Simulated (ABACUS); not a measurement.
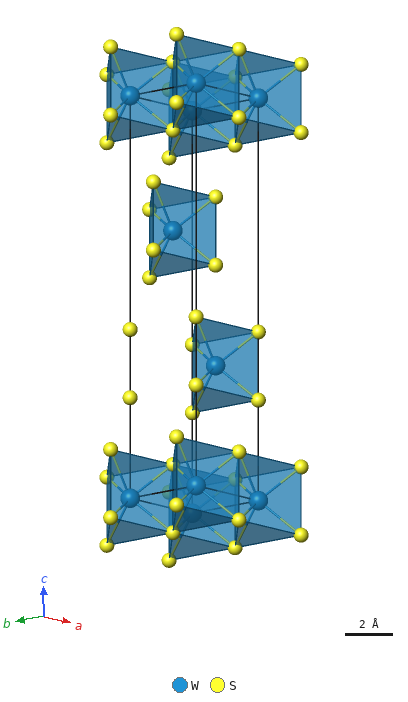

**Figure 1.** The input geometry (polyhedral view of the cell 3 times as large as that of the calculation, set on its symmetry axes, seen at an oblique angle; polyhedra are completed across the faces of the cell).

# Run report: WS2, single-point calculation at one volume of an equation of state (part 1 of 2)

System: WS2 (R3m, 3 atoms in the cell).
Method: Kohn-Sham DFT of a periodic cell, PBE, PseudoDojo NC SR 0.4.1 PBE standard, no spin polarisation (ABACUS 3.10.1).

The structure derives from an entry of the Crystallography Open Database. It belongs to a series of runs on one base structure; here: volume scaled by 1.0.

## Input file
```
INPUT_PARAMETERS
suffix              WS2
calculation         scf
basis_type          lcao
pseudo_dir          ./
orbital_dir         ./
symmetry            1
dft_functional      pbe
ecutwfc             100
pseudo_rcut         10
nspin               1
nbands              17
ks_solver           genelpa
smearing_method     fd
smearing_sigma      0.00367493
scf_thr             1e-07
scf_nmax            100
mixing_type         broyden
mixing_beta         0.7
cal_force           1
cal_stress          1
out_mul             1
```

## File STRU
```
ATOMIC_SPECIES
W 183.8400 W.upf
S 32.0600 S.upf

NUMERICAL_ORBITAL
W_confined-atom_7au_4s3p3d1f.orb
S_confined-atom_7au_3s3p2d1f.orb

LATTICE_CONSTANT
1.8897261246

LATTICE_VECTORS
1.5790000000 0.9116360751 6.1633333333
-1.5790000000 0.9116360751 6.1633333333
0.0000000000 -1.8232721501 6.1633333333

ATOMIC_POSITIONS
Direct

W
0.0
1
0.0000000000 0.0000000000 0.0000000000 1 1 1

S
0.0
2
0.5810000000 0.5810000000 0.5810000000 1 1 1
0.7503000000 0.7503000000 0.7503000000 1 1 1
```

## File KPT
```
K_POINTS
0
Gamma
10 10 10 0 0 0
```

Launched with:
```bash
OMP_NUM_THREADS=1 mpirun -np 4 abacus > log
```

## What the program printed
```
ABACUS v3.10.1

               Atomic-orbital Based Ab-initio Computation at UStc

 ------------------------------------------------------------------------------------

 READING GENERAL INFORMATION
                           global_out_dir = OUT.WS2/
                           global_in_card = INPUT
                               pseudo_dir = ./
                              orbital_dir = ./
                                    DSIZE = 4
                                    GSIZE = 1

 READING UNITCELL INFORMATION
                                    ntype = 2
                  lattice constant (Bohr) = 1.88973
              lattice constant (Angstrom) = 1

 READING ATOM TYPE 1
                               atom label = W
                      L=0, number of zeta = 4
                      L=1, number of zeta = 3
                      L=2, number of zeta = 3
                      L=3, number of zeta = 1
             number of atom for this type = 1

 READING ATOM TYPE 2
                               atom label = S
                      L=0, number of zeta = 3
                      L=1, number of zeta = 3
                      L=2, number of zeta = 2
                      L=3, number of zeta = 1
             number of atom for this type = 2

                        TOTAL ATOM NUMBER = 3
DIRECT COORDINATES
    atom                   x                   y                   z     mag                  vx                  vy                  vz
taud_W1            0.0000000000        0.0000000000        0.0000000000  0.0000        0.0000000000        0.0000000000        0.0000000000
taud_S1            0.5810000000        0.5810000000        0.5810000000  0.0000        0.0000000000        0.0000000000        0.0000000000
taud_S2            0.7503000000        0.7503000000        0.7503000000  0.0000        0.0000000000        0.0000000000        0.0000000000

                          Volume (Bohr^3) = 359.225
                             Volume (A^3) = 53.2317

 Lattice vectors: (Cartesian coordinate: in unit of a_0)
               +1.579           +0.911636            +6.16333
               -1.579           +0.911636            +6.16333
                   +0            -1.82327            +6.16333
 Reciprocal vectors: (Cartesian coordinate: in unit of 2 pi/a_0)
            +0.316656           +0.182821          +0.0540833
            -0.316656           +0.182821          +0.0540833
                   +0           -0.365643          +0.0540833
 The esolver type has been set to : ksdft_lcao

                PAO radial cut off (Bohr) = 10

 Read in pseudopotential file is W.upf
                     pseudopotential type = NC
          exchange-correlation functional = PBE
                 nonlocal core correction = 1
                        valence electrons = 14
                                     lmax = 3
                           number of zeta = 4
                     number of projectors = 8
                           L of projector = 0
                           L of projector = 0
                           L of projector = 1
                           L of projector = 1
                           L of projector = 2
                           L of projector = 2
                           L of projector = 3
                           L of projector = 3
                PAO radial cut off (Bohr) = 10

 Read in pseudopotential file is S.upf
                     pseudopotential type = NC
          exchange-correlation functional = PBE
                 nonlocal core correction = 1
                        valence electrons = 6
                                     lmax = 2
                           number of zeta = 2
                     number of projectors = 6
                           L of projector = 0
                           L of projector = 0
                           L of projector = 1
                           L of projector = 1
                           L of projector = 2
                           L of projector = 2
     initial pseudo atomic orbital number = 18

 SETUP THE ELECTRONS NUMBER
             electron number of element W = 14
       total electron number of element W = 14
             electron number of element S = 6
       total electron number of element S = 12
            AUTOSET number of electrons:  = 26
                           occupied bands = 13
                                   NLOCAL = 93
                                   NBANDS = 17
                                   NBANDS = 17
                                   NLOCAL = 93

%%%%%%%%%%%%%%%%%%%%%%%%%%%%%%%%%%%%%%%%%%%%%%%%%%%%%%%%%%%%%%%%%%%%%%%%%%%%%%%%%%%%%%%%%%%%%%%%%%%%%%%%%%
 Warning: the number of valence electrons in pseudopotential > 6 for W: [Xe] 4f14 5d4 6s2
 Pseudopotentials with additional electrons can yield (more) accurate outcomes, but may be less efficient.
 If you're confident that your chosen pseudopotential is appropriate, you can safely ignore this warning.
%%%%%%%%%%%%%%%%%%%%%%%%%%%%%%%%%%%%%%%%%%%%%%%%%%%%%%%%%%%%%%%%%%%%%%%%%%%%%%%%%%%%%%%%%%%%%%%%%%%%%%%%%%

 SETUP THE PLANE WAVE BASIS
 energy cutoff for charge/potential (unit:Ry) = 400
            fft grid for charge/potential = [ 80, 80, 80 ]
                        fft grid division = [ 4, 4, 4 ]
        big fft grid for charge/potential = [ 20, 20, 20 ]
                                     nbxx = 2000
                                     nrxx = 128000

 SETUP PLANE WAVES FOR CHARGE/POTENTIAL
                    number of plane waves = 48447
                         number of sticks = 2225

 PARALLEL PW FOR CHARGE/POTENTIAL
     PROC   COLUMNS(POT)             PW
        1            556          12112
        2            557          12112
        3            556          12111
        4            556          12112
 --------------- sum -------------------
        4           2225          48447
                            number of |g| = 3439
                                  max |g| = 36.1796
                                  min |g| = 0.026325

----------- Double Check Mixing Parameters Begin ------------
mixing_type: broyden
mixing_beta: 0.7
mixing_gg0: 1
mixing_gg0_min: 0.1
mixing_ndim: 8
----------- Double Check Mixing Parameters End ------------

 LATTICE VECTORS: (CARTESIAN COORDINATE: IN UNIT OF A0)
               +1.579           +0.911636            +6.16333
               -1.579           +0.911636            +6.16333
                   +0            -1.82327            +6.16333
                       right hand lattice = 1
                                   NORM_A = 6.42736
                                   NORM_B = 6.42736
                                   NORM_C = 6.42736
                           ALPHA (DEGREE) = 28.4427
                           BETA  (DEGREE) = 28.4427
                           GAMMA (DEGREE) = 28.4427

 The lattice vectors have been changed (STRU_SIMPLE.cif)

(for optimal symmetric configuration:)
                             BRAVAIS TYPE = 7
                     BRAVAIS LATTICE NAME = 07. Rhombohedral (Trigonal) cell
                                    ibrav = 7
                                    IBRAV = 7
                                  BRAVAIS = TRIGONAL (RHOMBOEDRIC) CELL
                       LATTICE CONSTANT A = 6.42736
                               COS(ALPHA) = 0.879294
Original cell was already a primitive cell.
                        ROTATION MATRICES = 12
              PURE POINT GROUP OPERATIONS = 6
                   SPACE GROUP OPERATIONS = 6
                                       C2 = 0
                                       C3 = 2
                                       C4 = 0
                                       C6 = 0
                                       S1 = 3
                                       S3 = 0
                                       S4 = 0
                                       S6 = 0
                              POINT GROUP = C_3v
                                       C2 = 0
                                       C3 = 2
                                       C4 = 0
                                       C6 = 0
                                       S1 = 3
                                       S3 = 0
                                       S4 = 0
                                       S6 = 0
               POINT GROUP IN SPACE GROUP = C_3v

 SETUP K-POINTS
                                    nspin = 1
                   Input type of k points = Monkhorst-Pack(Gamma)
                                   nkstot = 1000
                       right hand lattice = 1
(for reciprocal lattice: )
                             BRAVAIS TYPE = 7
                     BRAVAIS LATTICE NAME = 07. Rhombohedral (Trigonal) cell
                                    ibrav = 7
                       right hand lattice = 1
(for k-lattice: )
                             BRAVAIS TYPE = 7
                     BRAVAIS LATTICE NAME = 07. Rhombohedral (Trigonal) cell
                                    ibrav = 7
                       right hand lattice = 1
                        ROTATION MATRICES = 12
                               nkstot_ibz = 116
K-POINTS REDUCTION ACCORDING TO SYMMETRY
     IBZ    DIRECT_X    DIRECT_Y    DIRECT_Z  WEIGHT  ibz2bz
       1  0.00000000  0.00000000  0.00000000  0.0010       0
       2  0.10000000  0.00000000  0.00000000  0.0060       1
       3  0.20000000  0.00000000  0.00000000  0.0060       2
       4  0.30000000  0.00000000  0.00000000  0.0060       3
       5  0.40000000  0.00000000  0.00000000  0.0060       4
       6  0.50000000  0.00000000  0.00000000  0.0030       5
       7  0.10000000  0.10000000  0.00000000  0.0060      11
       8  0.20000000  0.10000000  0.00000000  0.0120      12
       9  0.30000000  0.10000000  0.00000000  0.0120      13
      10  0.40000000  0.10000000  0.00000000  0.0120      14
      11  0.50000000  0.10000000  0.00000000  0.0120      15
      12 -0.10000000  0.40000000  0.00000000  0.0120      16
      13 -0.10000000  0.30000000  0.00000000  0.0120      17
      14 -0.10000000  0.20000000  0.00000000  0.0120      18
      15 -0.10000000  0.10000000  0.00000000  0.0060      19
      16  0.20000000  0.20000000  0.00000000  0.0060      22
      17  0.30000000  0.20000000  0.00000000  0.0120      23
      18  0.40000000  0.20000000  0.00000000  0.0120      24
      19  0.50000000  0.20000000  0.00000000  0.0120      25
      20 -0.20000000  0.40000000  0.00000000  0.0120      26
      21 -0.20000000  0.30000000  0.00000000  0.0120      27
      22 -0.20000000  0.20000000  0.00000000  0.0060      28
      23  0.30000000  0.30000000  0.00000000  0.0060      33
      24  0.40000000  0.30000000  0.00000000  0.0120      34
      25  0.50000000  0.30000000  0.00000000  0.0120      35
      26 -0.30000000  0.40000000  0.00000000  0.0120      36
      27 -0.30000000  0.30000000  0.00000000  0.0060      37
      28  0.40000000  0.40000000  0.00000000  0.0060      44
      29  0.50000000  0.40000000  0.00000000  0.0120      45
      30 -0.40000000  0.40000000  0.00000000  0.0060      46
[... 86 further k points ...]

                               nkstot now = 116
[... K-POINTS DIRECT COORDINATES: 116 rows ...]

           k-point number in this process = 116
       minimum distributed K point number = 116
[... stars of the k points ...]

[... K-POINTS CARTESIAN COORDINATES: 116 rows ...]

[... K-POINTS DIRECT COORDINATES: 116 rows ...]

 SETUP PLANE WAVES FOR WAVE FUNCTIONS
     energy cutoff for wavefunc (unit:Ry) = 100
              fft grid for wave functions = [ 80, 80, 80 ]
                    number of plane waves = 8177
                         number of sticks = 687

 PARALLEL PW FOR WAVE FUNCTIONS
     PROC   COLUMNS(POT)             PW
        1            172           2045
        2            171           2044
        3            172           2044
        4            172           2044
 --------------- sum -------------------
        4            687           8177

 SET NONLOCAL PSEUDOPOTENTIAL PROJECTORS
 SET NONLOCAL PSEUDOPOTENTIAL PROJECTORS
 max number of nonlocal projetors among all species is 8

 -------------------------------------------
 SELF-CONSISTENT
 -------------------------------------------

 SETUP SEARCHING RADIUS FOR PROGRAM TO SEARCH ADJACENT ATOMS
                  longest orb rcut (Bohr) = 7
   longest nonlocal projector rcut (Bohr) = 2.06
                     search radius (Bohr) = 18.1
              searching radius is (Bohr)) = 18.1
         searching radius unit is (Bohr)) = 1.89
                         PeriodicBoundary = 1
                        Radius(unit:lat0) = 9.59
                                   glayer = [ 5, 5, 5 ]
                             glayer_minus = [ 4, 4, 4 ]

Find the coordinate range of the input atom(unit:lat0).
                                  min_tau = [ -12.6, -14.6, -74 ]
                                  max_tau = [ 12.6, 14.6, 87.8 ]
                                BoxNumber = [ 9, 9, 9 ]

 SETUP EXTENDED REAL SPACE GRID FOR GRID INTEGRATION
                          real space grid = [ 80, 80, 80 ]
                 big cell numbers in grid = [ 20, 20, 20 ]
             meshcell numbers in big cell = [ 4, 4, 4 ]
                        extended fft grid = [ 28, 28, 28 ]
                dimension of extened grid = [ 77, 77, 77 ]
                            UnitCellTotal = 125
              Atom number in sub-FFT-grid = 3
    Local orbitals number in sub-FFT-grid = 93
                                ParaV.nnr = 75547
                                 init_chg = atomic
```
